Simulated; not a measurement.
# The two refractive indices of SiC

SiC in the hexagonal space group P6₃mc; a = 3.079 Å and c = 15.105 Å. The program computed the response with PBEsol, from independent transitions between the bands, on a mesh of 9 × 9 × 2 k-points with the bands interpolated in between.

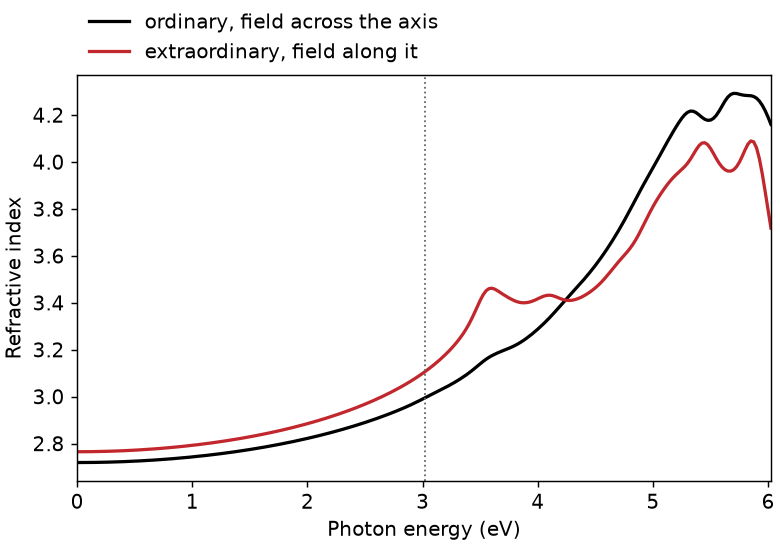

```
photon energy (eV)  ordinary  extraordinary  difference
                 0     2.719          2.765       0.046
                 1     2.743          2.793       0.050
                 2     2.822          2.885       0.063
```

In this calculation the crystal is optically positive below the gap: light polarised along the optic axis sees the higher index, and the difference far below the gap is 0.046. At 2.9 eV, just below the smallest vertical gap of 3.03 eV, it is 0.101. The dotted line marks that gap. Local fields are left out. They act differently on the two directions and can change the difference.

Excitons, which would raise the index near the gap, are left out. The smallest gap of all, 1.91 eV, is indirect; the weak absorption that sets in there needs phonons and is missing here. PBEsol as a rule gives too small a gap, and with it too large a refractive index. SiC occurs in many stackings of the same layers; this is one of them.

Run time: 41 s on 8 threads of Arm Neoverse V2, shared host (SCF, optical response and bands, PBEsol, SiC, 12 atoms, k-mesh 7×7×2, cutoff 420 eV, dense mesh 9×9×2).
